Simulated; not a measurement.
**B₂H (quartet): wB97M-V, HSE06 over a scan of the distance B1–B2, 6-31G**

How well do these functionals follow the top wave-function level for B₂H (quartet) over a scan of the distance B1–B2?

Method: 6-31G, all electrons in the functionals; program: unnamed code, Gaussian basis.

To be run: wB97M-V, HSE06, at 1.235 Å; 1.335 Å; 1.520 Å; 1.646 Å; 1.895 Å; 2.063 Å; 2.467 Å; 2.858 Å; 3.299 Å; 4.018 Å; 5.189 Å.

22 further runs of the same task are left out: 15 that didn't finish, 7 set aside as unsound or not needed.

**1. What is computed**

The geometry derives from a PBE0/def2-TZVP stationary point (not a proven minimum). One bond is set to the value named and the two fragments are kept rigid.

3 atoms, charge 0, spin multiplicity 4.

Atoms are counted from 1 here; the program's logs count them from 0.

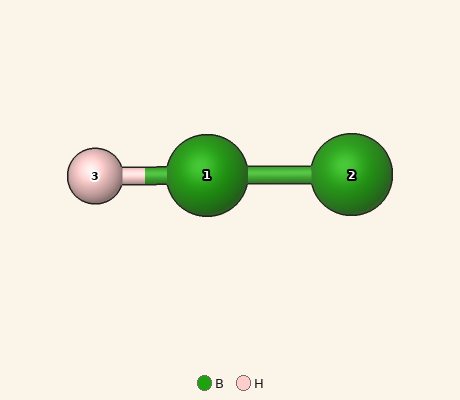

The structure; boron green, hydrogen pink; atoms are numbered from 1 in the order of the file.

No dispersion term is added; wB97M-V holds VV10 nonlocal correlation. HSE06 is the plane-wave form.

The geometry shown and the zero of energy belong to the point 1.520 Å. The yardstick, FCI, and other wave-function levels (R restricted, U unrestricted, valence and pair active spaces) come from earlier runs.

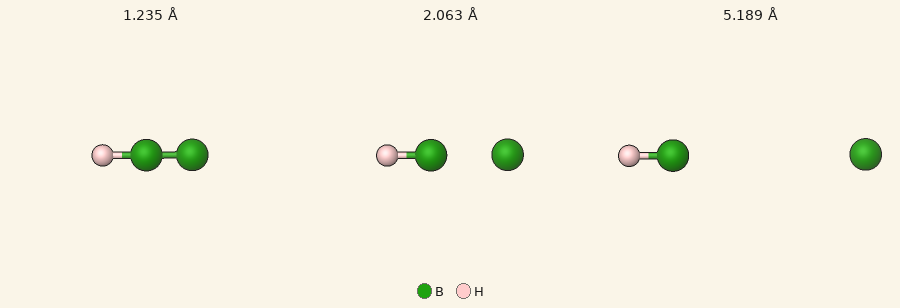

Three points of the scan; sticks are drawn by distance.

**2. wB97M-V, 1.235 Å**

File in.yaml:

```yaml
crystal:
  periodic: [false, false, false]
  atoms:
    - {symbol: B, position_ang: [0.000000, 0.000000, 0.018918]}
    - {symbol: B, position_ang: [0.000000, 0.000000, -1.216082]}
    - {symbol: H, position_ang: [0.000000, 0.000000, 1.197165]}
basis:
  gaussian: {orbitals: 6-31G}
magnetization: {spin_polarized: true, initial_magnetization: 3}
hamiltonian: {xc: {name: wB97M-V}}
output: {orbitals: {seedname: orbitals}}
```

Launch:

```sh
$ dft run in.yaml --threads 1 --pin off --events-out ev --progress --plain --max-ram 2393MiB
```

Log, cut to the lines that bear on the results:

```text
Functional definition: wB97M-V
  name "wB97M-V"
  cite "Mardirossian & Head-Gordon, J. Chem. Phys. 144, 214110 (2016) doi:10.1063/1.4952647"
  cite "Becke, J. Chem. Phys. 107, 8554 (1997) doi:10.1063/1.475007"
  cite "Vydrov & Van Voorhis, J. Chem. Phys. 133, 244103 (2010) doi:10.1063/1.3521275"
  # Of w^i u^j: cxij and so on, Table III.
[...]
  gx(w, u) = 1 - cx + cx01*u + cx10*w
  gss(w, u) = css00 + css04*u^4 + css10*w + css20*w^2 + css43*w^4*u^3
  gos(w, u) = cos00 + cos10*w + (cos20 + cos21*u)*w^2 + (cos60 + cos61*u)*w^6
[...]
      + integral(e_c_pw_mod_opposite_spin*gos(b97_w_opposite, b97_u_opposite)) + vv10(b, c)
284 factors; integrals over basis functions are off by at most 1.9e-4 eV
91 factors; integrals over basis functions are off by at most 8.1e-6 eV
[...]
mean field -1359.53130086 eV, -49.9618537832 hartree, gradient 1.4e-5 eV, S^2 3.751332; 0 other end points of the search recorded, 0 dependent functions left out
reference -1359.53132438 eV, -49.9618546474 hartree; 7, 4 occupied and 13, 16 virtual orbitals, 284 factors
Total energy: -1359.53132438 eV, -49.9618546474 hartree
```

Wall time 1.5 s (1 thread of Arm Neoverse V1, shared host).

From the report: ⟨S²⟩ of the determinant 3.751 (pure quartet: 3.75).

**3. wB97M-V, 1.335 Å**

File in.yaml:

```yaml
crystal:
  periodic: [false, false, false]
  atoms:
    - {symbol: B, position_ang: [0.000000, 0.000000, 0.052251]}
    - {symbol: B, position_ang: [0.000000, 0.000000, -1.282749]}
    - {symbol: H, position_ang: [0.000000, 0.000000, 1.230498]}
basis:
  gaussian: {orbitals: 6-31G}
magnetization: {spin_polarized: true, initial_magnetization: 3}
hamiltonian: {xc: {name: wB97M-V}}
output: {orbitals: {seedname: orbitals}}
```

Launched as before.

Log, cut to the lines that bear on the results:

```text
Functional definition: wB97M-V
  name "wB97M-V"
  cite "Mardirossian & Head-Gordon, J. Chem. Phys. 144, 214110 (2016) doi:10.1063/1.4952647"
  cite "Becke, J. Chem. Phys. 107, 8554 (1997) doi:10.1063/1.475007"
  cite "Vydrov & Van Voorhis, J. Chem. Phys. 133, 244103 (2010) doi:10.1063/1.3521275"
  # Of w^i u^j: cxij and so on, Table III.
[...]
  gx(w, u) = 1 - cx + cx01*u + cx10*w
  gss(w, u) = css00 + css04*u^4 + css10*w + css20*w^2 + css43*w^4*u^3
  gos(w, u) = cos00 + cos10*w + (cos20 + cos21*u)*w^2 + (cos60 + cos61*u)*w^6
[...]
      + integral(e_c_pw_mod_opposite_spin*gos(b97_w_opposite, b97_u_opposite)) + vv10(b, c)
284 factors; integrals over basis functions are off by at most 2.0e-4 eV
91 factors; integrals over basis functions are off by at most 8.0e-6 eV
[...]
mean field -1361.03570112 eV, -50.0171394731 hartree, gradient 1.8e-5 eV, S^2 3.751208; 0 other end points of the search recorded, 0 dependent functions left out
reference -1361.03572490 eV, -50.0171403468 hartree; 7, 4 occupied and 13, 16 virtual orbitals, 284 factors
Total energy: -1361.03572490 eV, -50.0171403468 hartree
```

It took 1.5 s on 1 thread of Arm Neoverse V1, shared host.

From the report: ⟨S²⟩ of the determinant 3.751 (pure quartet: 3.75).

**4. wB97M-V, 1.520 Å**

File in.yaml:

```yaml
crystal:
  periodic: [false, false, false]
  atoms:
    - {symbol: B, position_ang: [0.000000, 0.000000, 0.114060]}
    - {symbol: B, position_ang: [0.000000, 0.000000, -1.406367]}
    - {symbol: H, position_ang: [0.000000, 0.000000, 1.292307]}
basis:
  gaussian: {orbitals: 6-31G}
magnetization: {spin_polarized: true, initial_magnetization: 3}
hamiltonian: {xc: {name: wB97M-V}}
output: {orbitals: {seedname: orbitals}}
```

Launched as before.

Log, cut to the lines that bear on the results:

```text
Functional definition: wB97M-V
  name "wB97M-V"
  cite "Mardirossian & Head-Gordon, J. Chem. Phys. 144, 214110 (2016) doi:10.1063/1.4952647"
  cite "Becke, J. Chem. Phys. 107, 8554 (1997) doi:10.1063/1.475007"
  cite "Vydrov & Van Voorhis, J. Chem. Phys. 133, 244103 (2010) doi:10.1063/1.3521275"
  # Of w^i u^j: cxij and so on, Table III.
[...]
  gx(w, u) = 1 - cx + cx01*u + cx10*w
  gss(w, u) = css00 + css04*u^4 + css10*w + css20*w^2 + css43*w^4*u^3
  gos(w, u) = cos00 + cos10*w + (cos20 + cos21*u)*w^2 + (cos60 + cos61*u)*w^6
[...]
      + integral(e_c_pw_mod_opposite_spin*gos(b97_w_opposite, b97_u_opposite)) + vv10(b, c)
284 factors; integrals over basis functions are off by at most 2.3e-4 eV
91 factors; integrals over basis functions are off by at most 7.9e-6 eV
[...]
mean field -1361.90636134 eV, -50.0491356458 hartree, gradient 5.1e-6 eV, S^2 3.751055; 0 other end points of the search recorded, 0 dependent functions left out
reference -1361.90638563 eV, -50.0491365385 hartree; 7, 4 occupied and 13, 16 virtual orbitals, 284 factors
Total energy: -1361.90638563 eV, -50.0491365385 hartree
```

Run time: 1.6 s. Hardware: 1 thread of Arm Neoverse V1, shared host.

From the report: ⟨S²⟩ of the determinant 3.751 (pure quartet: 3.75).

**5. wB97M-V, 1.646 Å**

File in.yaml:

```yaml
crystal:
  periodic: [false, false, false]
  atoms:
    - {symbol: B, position_ang: [0.000000, 0.000000, 0.155918]}
    - {symbol: B, position_ang: [0.000000, 0.000000, -1.490082]}
    - {symbol: H, position_ang: [0.000000, 0.000000, 1.334165]}
basis:
  gaussian: {orbitals: 6-31G}
magnetization: {spin_polarized: true, initial_magnetization: 3}
hamiltonian: {xc: {name: wB97M-V}}
output: {forces: true, orbitals: {seedname: orbitals}}
```

The command is unchanged.

Log, cut to the lines that bear on the results:

```text
Functional definition: wB97M-V
  name "wB97M-V"
  cite "Mardirossian & Head-Gordon, J. Chem. Phys. 144, 214110 (2016) doi:10.1063/1.4952647"
  cite "Becke, J. Chem. Phys. 107, 8554 (1997) doi:10.1063/1.475007"
  cite "Vydrov & Van Voorhis, J. Chem. Phys. 133, 244103 (2010) doi:10.1063/1.3521275"
  # Of w^i u^j: cxij and so on, Table III.
[...]
  gx(w, u) = 1 - cx + cx01*u + cx10*w
  gss(w, u) = css00 + css04*u^4 + css10*w + css20*w^2 + css43*w^4*u^3
  gos(w, u) = cos00 + cos10*w + (cos20 + cos21*u)*w^2 + (cos60 + cos61*u)*w^6
[...]
      + integral(e_c_pw_mod_opposite_spin*gos(b97_w_opposite, b97_u_opposite)) + vv10(b, c)
284 factors; integrals over basis functions are off by at most 2.4e-4 eV
91 factors; integrals over basis functions are off by at most 8.2e-6 eV
[...]
mean field -1361.70463783 eV, -50.0417224435 hartree, gradient 8.7e-5 eV, S^2 3.751068; 0 other end points of the search recorded, 0 dependent functions left out
[...]
reference -1361.70466247 eV, -50.0417233493 hartree; 7, 4 occupied and 13, 16 virtual orbitals, 284 factors
Total energy: -1361.70466247 eV, -50.0417233493 hartree
Atom 0 at     0.000000     0.000000     0.155918 Å, force     0.000000    -0.000000    -3.121164 eV/Å
Atom 1 at     0.000000     0.000000    -1.490082 Å, force     0.000000     0.000000     3.138927 eV/Å
Atom 2 at     0.000000     0.000000     1.334165 Å, force    -0.000000    -0.000000    -0.017763 eV/Å
Dipole moment:    -0.000000    -0.000000     0.100152 e Å
```

Run time: 1.8 s. Hardware: 1 thread of Arm Neoverse V1, shared host.

From the report: ⟨S²⟩ of the determinant 3.751 (pure quartet: 3.75).

From 1.520 Å: +4.7 kcal/mol.

**6. wB97M-V, 1.895 Å**

File in.yaml:

```yaml
crystal:
  periodic: [false, false, false]
  atoms:
    - {symbol: B, position_ang: [0.000000, 0.000000, 0.238918]}
    - {symbol: B, position_ang: [0.000000, 0.000000, -1.656082]}
    - {symbol: H, position_ang: [0.000000, 0.000000, 1.417165]}
basis:
  gaussian: {orbitals: 6-31G}
magnetization: {spin_polarized: true, initial_magnetization: 3}
hamiltonian: {xc: {name: wB97M-V}}
output: {forces: true, orbitals: {seedname: orbitals}}
```

Launched as before.

Log, cut to the lines that bear on the results:

```text
Functional definition: wB97M-V
  name "wB97M-V"
  cite "Mardirossian & Head-Gordon, J. Chem. Phys. 144, 214110 (2016) doi:10.1063/1.4952647"
  cite "Becke, J. Chem. Phys. 107, 8554 (1997) doi:10.1063/1.475007"
  cite "Vydrov & Van Voorhis, J. Chem. Phys. 133, 244103 (2010) doi:10.1063/1.3521275"
  # Of w^i u^j: cxij and so on, Table III.
[...]
  gx(w, u) = 1 - cx + cx01*u + cx10*w
  gss(w, u) = css00 + css04*u^4 + css10*w + css20*w^2 + css43*w^4*u^3
  gos(w, u) = cos00 + cos10*w + (cos20 + cos21*u)*w^2 + (cos60 + cos61*u)*w^6
[...]
      + integral(e_c_pw_mod_opposite_spin*gos(b97_w_opposite, b97_u_opposite)) + vv10(b, c)
284 factors; integrals over basis functions are off by at most 2.5e-4 eV
91 factors; integrals over basis functions are off by at most 8.8e-6 eV
[...]
mean field -1360.52093178 eV, -49.9982220487 hartree, gradient 2.6e-5 eV, S^2 3.751877; 0 other end points of the search recorded, 0 dependent functions left out
[...]
reference -1360.52095715 eV, -49.9982229812 hartree; 7, 4 occupied and 13, 16 virtual orbitals, 284 factors
Total energy: -1360.52095715 eV, -49.9982229812 hartree
Atom 0 at     0.000000     0.000000     0.238918 Å, force     0.000000     0.000000    -5.762381 eV/Å
Atom 1 at     0.000000     0.000000    -1.656082 Å, force     0.000000    -0.000000     5.703434 eV/Å
Atom 2 at     0.000000     0.000000     1.417165 Å, force    -0.000000    -0.000000     0.058947 eV/Å
Dipole moment:     0.000000    -0.000000     0.095547 e Å
```

Run time: 1.8 s. Hardware: 1 thread of Arm Neoverse V1, shared host.

From the report: ⟨S²⟩ of the determinant 3.752 (pure quartet: 3.75).

From 1.520 Å: +31.9 kcal/mol.

**7. wB97M-V, 2.063 Å**

File in.yaml:

```yaml
crystal:
  periodic: [false, false, false]
  atoms:
    - {symbol: B, position_ang: [0.000000, 0.000000, 0.294918]}
    - {symbol: B, position_ang: [0.000000, 0.000000, -1.768082]}
    - {symbol: H, position_ang: [0.000000, 0.000000, 1.473165]}
basis:
  gaussian: {orbitals: 6-31G}
magnetization: {spin_polarized: true, initial_magnetization: 3}
hamiltonian: {xc: {name: wB97M-V}}
output: {forces: true, orbitals: {seedname: orbitals}}
```

Same command.

Log, cut to the lines that bear on the results:

```text
Functional definition: wB97M-V
  name "wB97M-V"
  cite "Mardirossian & Head-Gordon, J. Chem. Phys. 144, 214110 (2016) doi:10.1063/1.4952647"
  cite "Becke, J. Chem. Phys. 107, 8554 (1997) doi:10.1063/1.475007"
  cite "Vydrov & Van Voorhis, J. Chem. Phys. 133, 244103 (2010) doi:10.1063/1.3521275"
  # Of w^i u^j: cxij and so on, Table III.
[...]
  gx(w, u) = 1 - cx + cx01*u + cx10*w
  gss(w, u) = css00 + css04*u^4 + css10*w + css20*w^2 + css43*w^4*u^3
  gos(w, u) = cos00 + cos10*w + (cos20 + cos21*u)*w^2 + (cos60 + cos61*u)*w^6
[...]
      + integral(e_c_pw_mod_opposite_spin*gos(b97_w_opposite, b97_u_opposite)) + vv10(b, c)
284 factors; integrals over basis functions are off by at most 2.5e-4 eV
91 factors; integrals over basis functions are off by at most 9.1e-6 eV
[...]
mean field -1359.54317627 eV, -49.9622901964 hartree, gradient 3.2e-5 eV, S^2 3.753762; 1 other end points of the search recorded, 0 dependent functions left out
[...]
reference -1359.54320214 eV, -49.9622911471 hartree; 7, 4 occupied and 13, 16 virtual orbitals, 284 factors
Total energy: -1359.54320214 eV, -49.9622911471 hartree
Atom 0 at     0.000000     0.000000     0.294918 Å, force     0.000000     0.000000    -5.900967 eV/Å
Atom 1 at     0.000000     0.000000    -1.768082 Å, force    -0.000000     0.000000     5.787909 eV/Å
Atom 2 at     0.000000     0.000000     1.473165 Å, force    -0.000000    -0.000000     0.113059 eV/Å
Dipole moment:     0.000000     0.000000     0.079442 e Å
```

Wall time 2.1 s (1 thread of Arm Neoverse V1, shared host).

From the report: ⟨S²⟩ of the determinant 3.754 (pure quartet: 3.75).

From 1.520 Å: +54.5 kcal/mol.

**8. wB97M-V, 2.467 Å**

File in.yaml:

```yaml
crystal:
  periodic: [false, false, false]
  atoms:
    - {symbol: B, position_ang: [0.000000, 0.000000, 0.429584]}
    - {symbol: B, position_ang: [0.000000, 0.000000, -2.037416]}
    - {symbol: H, position_ang: [0.000000, 0.000000, 1.607831]}
basis:
  gaussian: {orbitals: 6-31G}
magnetization: {spin_polarized: true, initial_magnetization: 3}
hamiltonian: {xc: {name: wB97M-V}}
output: {forces: true, orbitals: {seedname: orbitals}}
```

The command is unchanged.

Log, cut to the lines that bear on the results:

```text
Functional definition: wB97M-V
  name "wB97M-V"
  cite "Mardirossian & Head-Gordon, J. Chem. Phys. 144, 214110 (2016) doi:10.1063/1.4952647"
  cite "Becke, J. Chem. Phys. 107, 8554 (1997) doi:10.1063/1.475007"
  cite "Vydrov & Van Voorhis, J. Chem. Phys. 133, 244103 (2010) doi:10.1063/1.3521275"
  # Of w^i u^j: cxij and so on, Table III.
[...]
  gx(w, u) = 1 - cx + cx01*u + cx10*w
  gss(w, u) = css00 + css04*u^4 + css10*w + css20*w^2 + css43*w^4*u^3
  gos(w, u) = cos00 + cos10*w + (cos20 + cos21*u)*w^2 + (cos60 + cos61*u)*w^6
[...]
      + integral(e_c_pw_mod_opposite_spin*gos(b97_w_opposite, b97_u_opposite)) + vv10(b, c)
284 factors; integrals over basis functions are off by at most 2.5e-4 eV
91 factors; integrals over basis functions are off by at most 9.5e-6 eV
[...]
mean field -1357.59079892 eV, -49.8905416521 hartree, gradient 1.1e-5 eV, S^2 3.760849; 5 other end points of the search recorded, 0 dependent functions left out
[...]
reference -1357.59082569 eV, -49.8905426360 hartree; 7, 4 occupied and 13, 16 virtual orbitals, 284 factors
Total energy: -1357.59082569 eV, -49.8905426360 hartree
Atom 0 at     0.000000     0.000000     0.429584 Å, force    -0.000000     0.000000    -3.536010 eV/Å
Atom 1 at     0.000000     0.000000    -2.037416 Å, force     0.000000    -0.000000     3.268332 eV/Å
Atom 2 at     0.000000     0.000000     1.607831 Å, force     0.000000    -0.000000     0.267678 eV/Å
Dipole moment:    -0.000000     0.000000     0.007370 e Å
```

Wall time 5.5 s (1 thread of Arm Neoverse V1, shared host).

From the report: ⟨S²⟩ of the determinant 3.761 (pure quartet: 3.75).

From 1.520 Å: +99.5 kcal/mol.

**9. wB97M-V, 2.858 Å**

File in.yaml:

```yaml
crystal:
  periodic: [false, false, false]
  atoms:
    - {symbol: B, position_ang: [0.000000, 0.000000, 0.559918]}
    - {symbol: B, position_ang: [0.000000, 0.000000, -2.298082]}
    - {symbol: H, position_ang: [0.000000, 0.000000, 1.738165]}
basis:
  gaussian: {orbitals: 6-31G}
magnetization: {spin_polarized: true, initial_magnetization: 3}
hamiltonian: {xc: {name: wB97M-V}}
output: {orbitals: {seedname: orbitals}}
```

Same command.

Log, cut to the lines that bear on the results:

```text
Functional definition: wB97M-V
  name "wB97M-V"
  cite "Mardirossian & Head-Gordon, J. Chem. Phys. 144, 214110 (2016) doi:10.1063/1.4952647"
  cite "Becke, J. Chem. Phys. 107, 8554 (1997) doi:10.1063/1.475007"
  cite "Vydrov & Van Voorhis, J. Chem. Phys. 133, 244103 (2010) doi:10.1063/1.3521275"
  # Of w^i u^j: cxij and so on, Table III.
[...]
  gx(w, u) = 1 - cx + cx01*u + cx10*w
  gss(w, u) = css00 + css04*u^4 + css10*w + css20*w^2 + css43*w^4*u^3
  gos(w, u) = cos00 + cos10*w + (cos20 + cos21*u)*w^2 + (cos60 + cos61*u)*w^6
[...]
      + integral(e_c_pw_mod_opposite_spin*gos(b97_w_opposite, b97_u_opposite)) + vv10(b, c)
284 factors; integrals over basis functions are off by at most 2.5e-4 eV
91 factors; integrals over basis functions are off by at most 9.8e-6 eV
[...]
mean field -1356.85421187 eV, -49.8634725775 hartree, gradient 1.7e-5 eV, S^2 3.755656; 2 other end points of the search recorded, 0 dependent functions left out
reference -1356.85423921 eV, -49.8634735820 hartree; 7, 4 occupied and 13, 16 virtual orbitals, 284 factors
Total energy: -1356.85423921 eV, -49.8634735820 hartree
```

Wall time 2.5 s (1 thread of Arm Neoverse V1, shared host).

From the report: ⟨S²⟩ of the determinant 3.756 (pure quartet: 3.75).

From 1.520 Å: +116.5 kcal/mol.

**10. wB97M-V, 3.299 Å**

File in.yaml:

```yaml
crystal:
  periodic: [false, false, false]
  atoms:
    - {symbol: B, position_ang: [0.000000, 0.000000, 0.706918]}
    - {symbol: B, position_ang: [0.000000, 0.000000, -2.592082]}
    - {symbol: H, position_ang: [0.000000, 0.000000, 1.885165]}
basis:
  gaussian: {orbitals: 6-31G}
magnetization: {spin_polarized: true, initial_magnetization: 3}
hamiltonian: {xc: {name: wB97M-V}}
output: {forces: true, orbitals: {seedname: orbitals}}
```

Same command.

Log, cut to the lines that bear on the results:

```text
Functional definition: wB97M-V
  name "wB97M-V"
  cite "Mardirossian & Head-Gordon, J. Chem. Phys. 144, 214110 (2016) doi:10.1063/1.4952647"
  cite "Becke, J. Chem. Phys. 107, 8554 (1997) doi:10.1063/1.475007"
  cite "Vydrov & Van Voorhis, J. Chem. Phys. 133, 244103 (2010) doi:10.1063/1.3521275"
  # Of w^i u^j: cxij and so on, Table III.
[...]
  gx(w, u) = 1 - cx + cx01*u + cx10*w
  gss(w, u) = css00 + css04*u^4 + css10*w + css20*w^2 + css43*w^4*u^3
  gos(w, u) = cos00 + cos10*w + (cos20 + cos21*u)*w^2 + (cos60 + cos61*u)*w^6
[...]
      + integral(e_c_pw_mod_opposite_spin*gos(b97_w_opposite, b97_u_opposite)) + vv10(b, c)
284 factors; integrals over basis functions are off by at most 2.6e-4 eV
91 factors; integrals over basis functions are off by at most 1.1e-5 eV
[...]
mean field -1356.62296579 eV, -49.8549744409 hartree, gradient 4.4e-6 eV, S^2 3.751555; 2 other end points of the search recorded, 0 dependent functions left out
[...]
reference -1356.62299426 eV, -49.8549754871 hartree; 7, 4 occupied and 13, 16 virtual orbitals, 284 factors
Total energy: -1356.62299426 eV, -49.8549754871 hartree
Atom 0 at     0.000000     0.000000     0.706918 Å, force    -0.000000     0.000000    -0.709359 eV/Å
Atom 1 at     0.000000     0.000000    -2.592082 Å, force    -0.000000    -0.000000     0.255112 eV/Å
Atom 2 at     0.000000     0.000000     1.885165 Å, force     0.000000    -0.000000     0.454246 eV/Å
Dipole moment:    -0.000000     0.000000     0.080660 e Å
```

Run time: 4.5 s. Hardware: 1 thread of Arm Neoverse V1, shared host.

From the report: ⟨S²⟩ of the determinant 3.752 (pure quartet: 3.75).

From 1.520 Å: +121.8 kcal/mol.

**11. wB97M-V, 4.018 Å**

File in.yaml:

```yaml
crystal:
  periodic: [false, false, false]
  atoms:
    - {symbol: B, position_ang: [0.000000, 0.000000, 0.946584]}
    - {symbol: B, position_ang: [0.000000, 0.000000, -3.071416]}
    - {symbol: H, position_ang: [0.000000, 0.000000, 2.124831]}
basis:
  gaussian: {orbitals: 6-31G}
magnetization: {spin_polarized: true, initial_magnetization: 3}
hamiltonian: {xc: {name: wB97M-V}}
output: {orbitals: {seedname: orbitals}}
```

The command is unchanged.

Log, cut to the lines that bear on the results:

```text
Functional definition: wB97M-V
  name "wB97M-V"
  cite "Mardirossian & Head-Gordon, J. Chem. Phys. 144, 214110 (2016) doi:10.1063/1.4952647"
  cite "Becke, J. Chem. Phys. 107, 8554 (1997) doi:10.1063/1.475007"
  cite "Vydrov & Van Voorhis, J. Chem. Phys. 133, 244103 (2010) doi:10.1063/1.3521275"
  # Of w^i u^j: cxij and so on, Table III.
[...]
  gx(w, u) = 1 - cx + cx01*u + cx10*w
  gss(w, u) = css00 + css04*u^4 + css10*w + css20*w^2 + css43*w^4*u^3
  gos(w, u) = cos00 + cos10*w + (cos20 + cos21*u)*w^2 + (cos60 + cos61*u)*w^6
[...]
      + integral(e_c_pw_mod_opposite_spin*gos(b97_w_opposite, b97_u_opposite)) + vv10(b, c)
284 factors; integrals over basis functions are off by at most 2.6e-4 eV
91 factors; integrals over basis functions are off by at most 1.2e-5 eV
[...]
mean field -1356.53869357 eV, -49.8518774938 hartree, gradient 2.9e-6 eV, S^2 3.750477; 2 other end points of the search recorded, 0 dependent functions left out
reference -1356.53872420 eV, -49.8518786195 hartree; 7, 4 occupied and 13, 16 virtual orbitals, 284 factors
Total energy: -1356.53872420 eV, -49.8518786195 hartree
```

It took 4.3 s on 1 thread of Arm Neoverse V1, shared host.

From the report: ⟨S²⟩ of the determinant 3.750 (pure quartet: 3.75).

From 1.520 Å: +123.8 kcal/mol.

(Continued in part 2 of 2.)
